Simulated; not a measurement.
**V_N-Pt_Ga (0) in a 54-atom cell of GaN (F-43m)**

Aim: the structure, spin and electronic states of V_N-Pt_Ga in GaN (F-43m) with charge 0. The model is a cell of 54 host atoms with 1 site emptied and Pt put on another atom's site.

Program: an electronic-structure code. Level of theory: plane-wave PAW DFT, r2SCAN; relaxation and single points of a defect supercell. Results are calculated unless marked as measured.

**1. The structure**

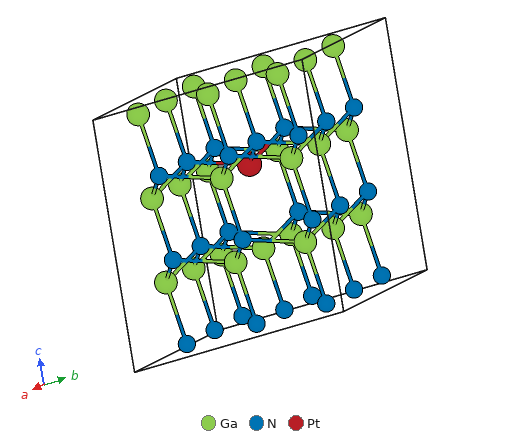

The starting structure, seen slightly off an axis (gallium green, nitrogen blue, platinum red).

The cell holds 53 atoms: 26 Ga, 26 N and 1 Pt. Cell: a = 9.542 Å, b = 9.542 Å, c = 9.542 Å, α = 60.0°, β = 60.0°, γ = 60.0°. It derives from GaN (space group F-43m). Nearest the centre at fractional (0.375, 0.375, 0.542): Pt28 at 0.97 Å, N24 at 2.45 Å, Ga44 at 2.45 Å, Ga32 at 2.45 Å, Ga27 at 2.45 Å, N12 at 2.45 Å, N29 at 2.45 Å, Ga46 at 3.33 Å.

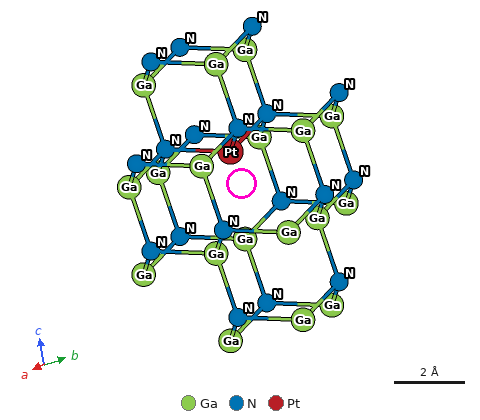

The atoms within 5 Å of the centre. A ring marks the centre wherever it is empty.

As a file:

```xyz
53
Lattice="0.0000 6.7473 6.7473 6.7473 0.0000 6.7473 6.7473 6.7473 0.0000" Properties=species:S:1:pos:R:3 pbc="T T T"
Ga    0.0000    0.0000    0.0000
N     1.1245    1.1245    1.1245
Ga    2.2491    2.2491    0.0000
N     3.3736    3.3736    1.1245
Ga    4.4982    4.4982    0.0000
N     5.6227    5.6227    1.1245
Ga    2.2491    0.0000    2.2491
N     3.3736    1.1245    3.3736
Ga    4.4982    2.2491    2.2491
N     5.6227    3.3736    3.3736
Ga    6.7473    4.4982    2.2491
N     7.8718    5.6227    3.3736
Ga    4.4982    0.0000    4.4982
N     5.6227    1.1245    5.6227
Ga    6.7473    2.2491    4.4982
N     7.8718    3.3736    5.6227
Ga    8.9964    4.4982    4.4982
N    10.1209    5.6227    5.6227
Ga    0.0000    2.2491    2.2491
N     1.1245    3.3736    3.3736
Ga    2.2491    4.4982    2.2491
N     3.3736    5.6227    3.3736
Ga    4.4982    6.7473    2.2491
N     5.6227    7.8718    3.3736
Ga    2.2491    2.2491    4.4982
N     3.3736    3.3736    5.6227
Ga    4.4982    4.4982    4.4982
Pt    6.7473    6.7473    4.4982
N     7.8718    7.8718    5.6227
Ga    4.4982    2.2491    6.7473
N     5.6227    3.3736    7.8718
Ga    6.7473    4.4982    6.7473
N     7.8718    5.6227    7.8718
Ga    8.9964    6.7473    6.7473
N    10.1209    7.8718    7.8718
Ga    0.0000    4.4982    4.4982
N     1.1245    5.6227    5.6227
Ga    2.2491    6.7473    4.4982
N     3.3736    7.8718    5.6227
Ga    4.4982    8.9964    4.4982
N     5.6227   10.1209    5.6227
Ga    2.2491    4.4982    6.7473
N     3.3736    5.6227    7.8718
Ga    4.4982    6.7473    6.7473
N     5.6227    7.8718    7.8718
Ga    6.7473    8.9964    6.7473
N     7.8718   10.1209    7.8718
Ga    4.4982    4.4982    8.9964
N     5.6227    5.6227   10.1209
Ga    6.7473    6.7473    8.9964
N     7.8718    7.8718   10.1209
Ga    8.9964    8.9964    8.9964
N    10.1209   10.1209   10.1209
```

Known beforehand: the electronic dielectric constant, 6.00, and the static one, 10.56, computed on the host (DFPT, PBEsol, on the r2SCAN cell), and a cell off the functional's own equilibrium shifts the ionic part.

The cell's shortest repeat is 9.5 Å.

**2. Relaxation, r2SCAN**

Random displacements of about 0.05 Å break the site symmetry at the start, so that the relaxation can reach a distorted minimum if there is one. Forces are taken on a 2×2×2 shifted mesh.

Contents of q0.relax/input.yaml:

```yaml
crystal:
  lattice:
    - [0.0, 6.74729083, 6.74729083]
    - [6.74729083, 0.0, 6.74729083]
    - [6.74729083, 6.74729083, 0.0]
  atoms:
    - { symbol: Ga, position: [0.0, 0.0, 0.0] }
    - { symbol: "N", position: [0.08333333, 0.08333333, 0.08333333] }
    - { symbol: Ga, position: [0.0, 0.0, 0.33333333] }
    - { symbol: "N", position: [0.08333333, 0.08333333, 0.41666667] }
    - { symbol: Ga, position: [0.0, 0.0, 0.66666667] }
    - { symbol: "N", position: [0.08333333, 0.08333333, 0.75] }
    - { symbol: Ga, position: [0.0, 0.33333333, 0.0] }
    - { symbol: "N", position: [0.08333333, 0.41666667, 0.08333333] }
    - { symbol: Ga, position: [0.0, 0.33333333, 0.33333333] }
    - { symbol: "N", position: [0.08333333, 0.41666667, 0.41666667] }
    - { symbol: Ga, position: [0.0, 0.33333333, 0.66666667] }
    - { symbol: "N", position: [0.08333333, 0.41666667, 0.75] }
    - { symbol: Ga, position: [0.0, 0.66666667, 0.0] }
    - { symbol: "N", position: [0.08333333, 0.75, 0.08333333] }
    - { symbol: Ga, position: [0.0, 0.66666667, 0.33333333] }
    - { symbol: "N", position: [0.08333333, 0.75, 0.41666667] }
    - { symbol: Ga, position: [0.0, 0.66666667, 0.66666667] }
    - { symbol: "N", position: [0.08333333, 0.75, 0.75] }
    - { symbol: Ga, position: [0.33333333, 0.0, 0.0] }
    - { symbol: "N", position: [0.41666667, 0.08333333, 0.08333333] }
    - { symbol: Ga, position: [0.33333333, 0.0, 0.33333333] }
    - { symbol: "N", position: [0.41666667, 0.08333333, 0.41666667] }
    - { symbol: Ga, position: [0.33333333, 0.0, 0.66666667] }
    - { symbol: "N", position: [0.41666667, 0.08333333, 0.75] }
    - { symbol: Ga, position: [0.33333333, 0.33333333, 0.0] }
    - { symbol: "N", position: [0.41666667, 0.41666667, 0.08333333] }
    - { symbol: Ga, position: [0.33333333, 0.33333333, 0.33333333] }
    - { symbol: Pt, position: [0.33333333, 0.33333333, 0.66666667] }
    - { symbol: "N", position: [0.41666667, 0.41666667, 0.75] }
    - { symbol: Ga, position: [0.33333333, 0.66666667, 0.0] }
    - { symbol: "N", position: [0.41666667, 0.75, 0.08333333] }
    - { symbol: Ga, position: [0.33333333, 0.66666667, 0.33333333] }
    - { symbol: "N", position: [0.41666667, 0.75, 0.41666667] }
    - { symbol: Ga, position: [0.33333333, 0.66666667, 0.66666667] }
    - { symbol: "N", position: [0.41666667, 0.75, 0.75] }
    - { symbol: Ga, position: [0.66666667, 0.0, 0.0] }
    - { symbol: "N", position: [0.75, 0.08333333, 0.08333333] }
    - { symbol: Ga, position: [0.66666667, 0.0, 0.33333333] }
    - { symbol: "N", position: [0.75, 0.08333333, 0.41666667] }
    - { symbol: Ga, position: [0.66666667, 0.0, 0.66666667] }
    - { symbol: "N", position: [0.75, 0.08333333, 0.75] }
    - { symbol: Ga, position: [0.66666667, 0.33333333, 0.0] }
    - { symbol: "N", position: [0.75, 0.41666667, 0.08333333] }
    - { symbol: Ga, position: [0.66666667, 0.33333333, 0.33333333] }
    - { symbol: "N", position: [0.75, 0.41666667, 0.41666667] }
    - { symbol: Ga, position: [0.66666667, 0.33333333, 0.66666667] }
    - { symbol: "N", position: [0.75, 0.41666667, 0.75] }
    - { symbol: Ga, position: [0.66666667, 0.66666667, 0.0] }
    - { symbol: "N", position: [0.75, 0.75, 0.08333333] }
    - { symbol: Ga, position: [0.66666667, 0.66666667, 0.33333333] }
    - { symbol: "N", position: [0.75, 0.75, 0.41666667] }
    - { symbol: Ga, position: [0.66666667, 0.66666667, 0.66666667] }
    - { symbol: "N", position: [0.75, 0.75, 0.75] }
  host:
    repeats: [3, 3, 3]
    atoms:
      - { symbol: Ga, position: [0.0, 0.0, 0.0] }
      - { symbol: "N", position: [0.25, 0.25, 0.25] }
basis:
  ecutwfc: 500
  xc_grid: 2
hamiltonian:
  xc: r2scan
  pseudopotentials: { kind: paw, paw: { folder: soft_1 } }
kpoints:
  mp_grid: { grid: [2, 2, 2], shift: [0.5, 0.5, 0.5] }
scf:
  occupations: { method: fixed }
  max_iter: 80
output:
  forces: true
  charged_corrections:
    epsilon: 6.0
    static_epsilon: 10.56
    defect_position: [0.375, 0.375, 0.541667]
relax:
  f_tol: 0.02
  max_steps: 80
  random_displacement: { amplitude: 0.05, seed: 9719 }
checkpoint:
  write: "../q0.relax.run"
  compress: false
  write_wavefunctions: true
  write_every: 100000
```

Command:

```console
$ dft run input.yaml --threads 4 --pin off --max-ram 15073MiB --backend cpu --events-out ev --progress --plain --runs-dir out
```

Numbers of over 12 decimals in the logs are rounded to 6 here.

What it wrote:

```text
[... repeated set-up lines and file paths are left out, and long positions are rounded to six places ...]
Engine: dft, aarch64-unknown-linux-gnu
Pseudopotentials: kind: paw
Pseudopotential: Ga, paw, valence charge 13, recommended cutoff 500 eV (meta_gga), soft_1/Ga.paw
Pseudopotential: N, paw, valence charge 5, recommended cutoff 500 eV (meta_gga), soft_1/N.paw
Pseudopotential: Pt, paw, valence charge 18, recommended cutoff 500 eV (meta_gga), soft_1/Pt.paw
Functional definition: r2SCAN
  parameter k0 = 0.174
  parameter k1 = 0.065
  parameter a1 = 4.9479
  exchange = r2scan_x(k0 = k0, k1 = k1, a1 = a1)
  correlation = r2scan_c
Crystal: 53 atoms, lattice volume = 614.353 Å³
Basis set: ecut = 500 eV, 15593 PW (Γ), exchange–correlation on 144×144×144 points (8 copies of the dense FFT grid, shifted against one another)
Bands: 296, of which v1, the nominal top of the filled ones, is band 243 counted from 1 (242 counted from 0)
Symmetry: 1 space group operations
k-points: 4 of 8 (time reversal used)
Non-local potential: Ga, projectors of the file, l = 0: 2, l = 1: 2, l = 2: 3, l = 3: 1
Non-local potential: N, projectors of the file, l = 0: 2, l = 1: 2, l = 2: 1
Non-local potential: Pt, projectors of the file, l = 0: 3, l = 1: 2, l = 2: 2, l = 3: 1
PAW form: soft (Blöchl's): semilocal exchange-correlation on the pseudo side does not see the compensation charge
PAW frozen core: Ga, regenerated for the run's functional (the file was generated under x = pbe(κ = 0.804, μ = 0.219515), c = pbe(β = 0.066725))
PAW frozen core: N, regenerated for the run's functional (the file was generated under x = pbe(κ = 0.804, μ = 0.219515), c = pbe(β = 0.066725))
PAW frozen core: Pt, regenerated for the run's functional (the file was generated under x = pbe(κ = 0.804, μ = 0.219515), c = pbe(β = 0.066725))
PAW one-centre angular grid: Ga, 590 points (default); XC on 160 Gauss nodes
PAW one-centre angular grid: N, 302 points (default); XC on 160 Gauss nodes
PAW one-centre angular grid: Pt, 590 points (default); XC on 160 Gauss nodes
Initial density: superposition of atomic densities (chi_scale 0.1, normalization cell, long waves kept (reshape's long-wave potential 0.17 eV rms))
Initial wavefunctions: pseudopotential atomic-orbital guess
Functional: x = r2scan, c = r2scan; τ floored in thin density (d = 2e-4 eV/Å³)
SCF iter   1: F=—  HF=-121132.261784 eV  |F-HF|=—  |Δ(HF+E_count)|=         —  Δρ=1.24e-1  dr2=1.09e2  dr2_τ=9.50e0  ethr=3.10e-3  ⟨swp⟩=4.5  Hψ=3123  notcnv=0  defer=204
preconditioner: auto → Resta (q_TF=auto, 2.624 Å⁻¹)  ε∞=4.5  [insulator: Δε(μ)=0.049 eV  Ē_g=17.536 eV  n_scr=168 (ndim 8)  ℏωp=32.8 eV  f_vac=0.000  ε∞_Penn≈4.5]
SCF iter   2: F=—  HF=-121117.789032 eV  |F-HF|=—  |Δ(HF+E_count)|=    1.45e1  Δρ=6.20e-2  dr2=2.47e1  dr2_τ=5.86e0  ethr=3.10e-3  ⟨swp⟩=3.2  Hψ=2317  notcnv=0  defer=200
SCF iter   3: F=—  HF=-121116.300286 eV  |F-HF|=—  |Δ(HF+E_count)|=    1.49e0  Δρ=3.24e-2  dr2=4.21e0  dr2_τ=5.95e-1  ethr=3.10e-3  ⟨swp⟩=3.0  Hψ=2293  notcnv=0  defer=203
SCF iter   4: F=—  HF=-121116.492628 eV  |F-HF|=—  |Δ(HF+E_count)|=   1.92e-1  Δρ=1.60e-2  dr2=1.48e0  dr2_τ=6.88e-2  ethr=8.65e-4  ⟨swp⟩=2.0  Hψ=1312  notcnv=0  defer=202
SCF iter   5: F=—  HF=-121116.305299 eV  |F-HF|=—  |Δ(HF+E_count)|=   1.87e-1  Δρ=3.94e-3  dr2=1.50e-1  dr2_τ=5.53e-3  ethr=3.04e-4  ⟨swp⟩=2.0  Hψ=1869  notcnv=0  defer=204
SCF iter   6: F=—  HF=-121116.305623 eV  |F-HF|=—  |Δ(HF+E_count)|=   3.24e-4  Δρ=1.57e-3  dr2=1.51e-2  dr2_τ=1.18e-3  ethr=3.09e-5  ⟨swp⟩=3.0  Hψ=1961  notcnv=0  defer=204
SCF iter   7: F=—  HF=-121116.307536 eV  |F-HF|=—  |Δ(HF+E_count)|=   1.91e-3  Δρ=6.32e-4  dr2=3.31e-3  dr2_τ=2.97e-4  ethr=3.11e-6  ⟨swp⟩=2.5  Hψ=1967  notcnv=0  defer=204
SCF iter   8: F=—  HF=-121116.306925 eV  |F-HF|=—  |Δ(HF+E_count)|=   6.11e-4  Δρ=2.07e-4  dr2=4.66e-4  dr2_τ=1.97e-5  ethr=6.81e-7  ⟨swp⟩=2.0  Hψ=2090  notcnv=0  defer=204
SCF iter   9: F=—  HF=-121116.306922 eV  |F-HF|=—  |Δ(HF+E_count)|=   2.61e-6  Δρ=9.07e-5  dr2=5.46e-5  dr2_τ=7.20e-6  ethr=9.58e-8  ⟨swp⟩=2.0  Hψ=1965  notcnv=0  defer=204
SCF iter  10: F=-121116.306920 eV  HF=-121116.306920 eV  |F-HF|=1.10e-7  |Δ(HF+E_count)|=   2.23e-6  Δρ=2.56e-5  dr2=3.55e-6  dr2_τ=3.75e-7  ethr=2.06e-9  ⟨swp⟩=4.0  Hψ=4116  notcnv=0
SCF 1 converged in 10 iterations: F = -121116.306920 eV  dr2 = 3.55e-6
  greatest PAW one-centre occupation: 1.000 electrons in one spin orbital (limit 2), on the Pt atom at site 27 (counted from 0), in its partial waves of l = 0
relax step   1: F+E_penalty+E_count = -121116.30691991 eV  Δ(F+E_penalty+E_count) = +0.000e0 eV  max|allowed force component| = 3.032e0 eV/Å  Δτ_max = 0.0000 Å  (10 SCF iters, dr2 threshold 1.00e-5 eV, accepted)
[... the SCF cycles and remarks between the steps are left out from here to the last step ...]
relax step   2: F+E_penalty+E_count = -121117.96386137 eV  Δ(F+E_penalty+E_count) = -1.657e0 eV  max|allowed force component| = 1.394e0 eV/Å  Δτ_max = 0.1407 Å  (7 SCF iters, dr2 threshold 1.00e-4 eV, accepted)
relax step   3: F+E_penalty+E_count = -121118.73425658 eV  Δ(F+E_penalty+E_count) = -7.704e-1 eV  max|allowed force component| = 1.179e0 eV/Å  Δτ_max = 0.1956 Å  (8 SCF iters, dr2 threshold 1.00e-4 eV, accepted)
relax step   4: F+E_penalty+E_count = -121119.12678144 eV  Δ(F+E_penalty+E_count) = -3.925e-1 eV  max|allowed force component| = 8.315e-1 eV/Å  Δτ_max = 0.1952 Å  (8 SCF iters, dr2 threshold 1.00e-4 eV, accepted)
relax step   5: F+E_penalty+E_count = -121119.33475379 eV  Δ(F+E_penalty+E_count) = -2.080e-1 eV  max|allowed force component| = 2.175e-1 eV/Å  Δτ_max = 0.1951 Å  (8 SCF iters, dr2 threshold 1.00e-4 eV, accepted)
relax step   6: F+E_penalty+E_count = -121119.15755795 eV  Δ(F+E_penalty+E_count) = +1.772e-1 eV  max|allowed force component| = 7.301e-1 eV/Å  Δτ_max = 0.1794 Å  (10 SCF iters, dr2 threshold 3.24e-6 eV, rejected (line search))
relax step   7: F+E_penalty+E_count = -121119.36447596 eV  Δ(F+E_penalty+E_count) = -2.972e-2 eV  max|allowed force component| = 1.755e-1 eV/Å  Δτ_max = 0.0637 Å  (12 SCF iters, accepted)
relax step   8: F+E_penalty+E_count = -121119.37007407 eV  Δ(F+E_penalty+E_count) = -5.598e-3 eV  max|allowed force component| = 9.328e-2 eV/Å  Δτ_max = 0.0455 Å  (8 SCF iters, dr2 threshold 2.11e-6 eV, accepted)
relax step   9: F+E_penalty+E_count = -121119.37265537 eV  Δ(F+E_penalty+E_count) = -2.581e-3 eV  max|allowed force component| = 1.591e-2 eV/Å  Δτ_max = 0.0151 Å  (7 SCF iters, dr2 threshold 2.46e-6 eV, accepted)
iter 1 solved again at ethr=4.37e-10 eV; its pass at ethr=3.10e-3 eV (dr2=2.13e-6 eV) is discarded
SCF iter   1: F=—  HF=-121119.372656 eV  |F-HF|=—  |Δ(HF+E_count)|=         —  Δρ=1.68e-5  dr2=2.13e-6  dr2_τ=1.26e-7  ethr=4.37e-10  ⟨swp⟩=1.0  Hψ=3012  notcnv=0  defer=187
SCF iter   2: F=—  HF=-121119.372656 eV  |F-HF|=—  |Δ(HF+E_count)|=   1.35e-7  Δρ=1.71e-5  dr2=2.29e-6  dr2_τ=1.85e-7  ethr=4.37e-10  ⟨swp⟩=2.0  Hψ=1861  notcnv=0  defer=187
SCF iter   3: F=—  HF=-121119.372656 eV  |F-HF|=—  |Δ(HF+E_count)|=   5.07e-8  Δρ=1.02e-5  dr2=7.96e-7  dr2_τ=6.16e-8  ethr=4.37e-10  ⟨swp⟩=2.0  Hψ=1861  notcnv=0  defer=187
SCF iter   4: F=—  HF=-121119.372656 eV  |F-HF|=—  |Δ(HF+E_count)|=   3.04e-8  Δρ=4.56e-6  dr2=1.63e-7  dr2_τ=1.00e-8  ethr=1.64e-10  ⟨swp⟩=2.0  Hψ=1054  notcnv=0  defer=187
SCF iter   5: F=-121119.372656 eV  HF=-121119.372656 eV  |F-HF|=7.57e-10  |Δ(HF+E_count)|=   1.69e-8  Δρ=1.29e-6  dr2=1.17e-8  dr2_τ=5.52e-10  ethr=2.06e-11  ⟨swp⟩=3.0  Hψ=3144  notcnv=0
SCF 10 converged in 5 iterations: F = -121119.372656 eV  dr2 = 1.17e-8
relax step  10: F+E_penalty+E_count = -121119.37265641 eV  Δ(F+E_penalty+E_count) = -1.040e-6 eV  max|allowed force component| = 1.585e-2 eV/Å  Δτ_max = 0.0000 Å  (5 SCF iters, accepted)
NSCF: frozen V_eff on 4 k-points
the band table was solved once a step of the walk had ended and its energy, with any forces and stress, was formed, with the checks that follow a solve (4527 applications of the Hamiltonian). They found nothing against the state; [...]
iter 1 solved again at ethr=2.42e-12 eV; its pass at ethr=3.10e-3 eV (dr2=1.17e-8 eV) is discarded
SCF iter   1: F=—  HF=-121119.372656 eV  |F-HF|=—  |Δ(HF+E_count)|=         —  Δρ=1.29e-6  dr2=1.16e-8  dr2_τ=5.52e-10  ethr=2.42e-12  ⟨swp⟩=3.0  Hψ=4291  notcnv=0
SCF iter   2: F=-121119.372656 eV  HF=-121119.372656 eV  |F-HF|=2.39e-9  |Δ(HF+E_count)|=   2.08e-9  Δρ=1.05e-6  dr2=8.24e-9  dr2_τ=5.85e-10  ethr=2.40e-12  ⟨swp⟩=3.0  Hψ=2483  notcnv=0
SCF 11 converged in 2 iterations: F = -121119.372656 eV  dr2 = 8.24e-9
NSCF: frozen V_eff on 4 k-points
the band table was solved once a step of the walk had ended and its energy, with any forces and stress, was formed, with the checks that follow a solve (3532 applications of the Hamiltonian). They found nothing against the state; [...]
SCF converged after 2 iterations
Free energy (F): -121119.372656 eV
Harris-Foulkes:  -121119.372656 eV  (|F-HF|=2.39e-9)
Internal energy: -121119.372656 eV  (E = F + TS)
E sigma→0 (E₀):  -121119.372656 eV
Fermi energy:    10.015066 eV
--- Per-component energies (eV) ---
  E_band       = -707.560038
  E_kinetic    = 6838.223397
  E_local      = -38771.878433  (includes V_loc(G=0)·N_el)
  E_nonlocal   = -1176.394315
  E_hartree    = 24096.323760
  E_xc         = -3228.282025
  E_vxc        = -3935.065395  (∫ρ·V_xc dr)
  E_paw        = -65179.095258  (= ΣΔE_a)
  E_vpaw       = -12073.668725  (= ΣTr[D̂ρ^β])
  E_aug_tail   = 0.001196  (compensation charges beyond the density's cutoff)
  E_vtau       = 218.574667  (kinetic-family band-sum trace: ∫τ·v_τ [+ j·A + Jᵃ·Aᵃ] dr)
  E_ewald      = -43680.290977
  E_core_change = -17.980001  (= ΣΔE_core)
  E_smearing   = -0.000000  (= −TS)
  E_closure    = -0.000000  (closes the sum)
  Σ components = -121119.372656   (vs F -121119.372656, Δ=0.00e0)
--- Forces (eV/Å), atoms counted from 1 ---
  atom   1  Ga    -0.00222455     0.00000532    -0.00900351
  atom   2  N      0.00198524     0.00311635    -0.00211415
  [... 7 atoms left out ...]
  atom  10  N     -0.00062930    -0.00219374    -0.00075251
  atom  11  Ga     0.00395463     0.00021264     0.00691084
  atom  12  N      0.00690166    -0.00418896     0.00279659
  [... 9 atoms left out ...]
  atom  22  N      0.00049462    -0.00076497    -0.00111166
  [... 1 atom left out ...]
  atom  24  N     -0.00761397     0.00354541     0.00054785
  [... 2 atoms left out ...]
  atom  27  Ga     0.00621797     0.00491502    -0.00158885
  atom  28  Pt    -0.00679344     0.00303445     0.00172421
  atom  29  N     -0.00399247    -0.00810759    -0.00273173
  [... 2 atoms left out ...]
  atom  32  Ga    -0.00182285    -0.00379013    -0.00114569
  [... 11 atoms left out ...]
  atom  44  Ga    -0.00885764     0.00013578    -0.00115533
  [... 9 atoms left out ...]
  max |Σ_I F_I| component: 2.47e-3 eV/Å
--- Band table (eV) ---
  k-point 0: bands = ["-89.8348", "-43.4326", "-43.4128", "-43.2626", [... 288 left out ...] "18.7980", "18.9058", "19.1133", "19.4025"]
  k-point 1: bands = ["-89.8348", "-43.4326", "-43.4128", "-43.2626", [... 288 left out ...] "18.6368", "18.6509", "18.7883", "19.2311"]
  [... further k-points left out ...]
--- Relaxed structure (10 steps of the walk, 9 accepted, 0 SCFs on fresh bases) ---
  F+E_penalty+E_count = -121119.37265641 eV   max|allowed force component| = 1.585e-2 eV/Å
  atoms:
    - { symbol: Ga, position: [-0.000135, 0.000426, 0.000675] }
    - { symbol: N, position: [0.084335, 0.084873, 0.081870] }
    [... 7 atoms left out ...]
    - { symbol: N, position: [0.078911, 0.417326, 0.418396] }
    - { symbol: Ga, position: [-0.000420, 0.333289, 0.667827] }
    - { symbol: N, position: [0.082292, 0.420406, 0.746295] }
    [... 9 atoms left out ...]
    - { symbol: N, position: [0.416792, 0.079429, 0.418375] }
    [... 1 atom left out ...]
    - { symbol: N, position: [0.419851, 0.082849, 0.746303] }
    [... 2 atoms left out ...]
    - { symbol: Ga, position: [0.330140, 0.330644, 0.350181] }
    - { symbol: Pt, position: [0.362649, 0.363389, 0.580868] }
    - { symbol: N, position: [0.417197, 0.417721, 0.754449] }
    [... 2 atoms left out ...]
    - { symbol: Ga, position: [0.329634, 0.665614, 0.342229] }
    [... 11 atoms left out ...]
    - { symbol: Ga, position: [0.665018, 0.330220, 0.342239] }
    [... 9 atoms left out ...]
```

The job ended after 9.7 min (4 threads of Arm Neoverse V2, shared host; peak memory 5.2 GiB; 38 min of CPU time).

(Continued in part 2 of 2.)

[Logs are printed without paths, hosts, clocks, repeated set-up lines and the standing remarks that a program may print on its own settings, such as how far it seeks lower states.]

[Hosts, paths, dates, database ids (printed as entryN), source tags and the programs' standing remarks are cut or masked in the printed files.]

[A defect's name tells the site on which it was built; relaxed atoms can leave that site.]

[For some hosts the program warned that the k-mesh of the response run may be too coarse for force constants and the static dielectric constant; such warnings are not shown here.]
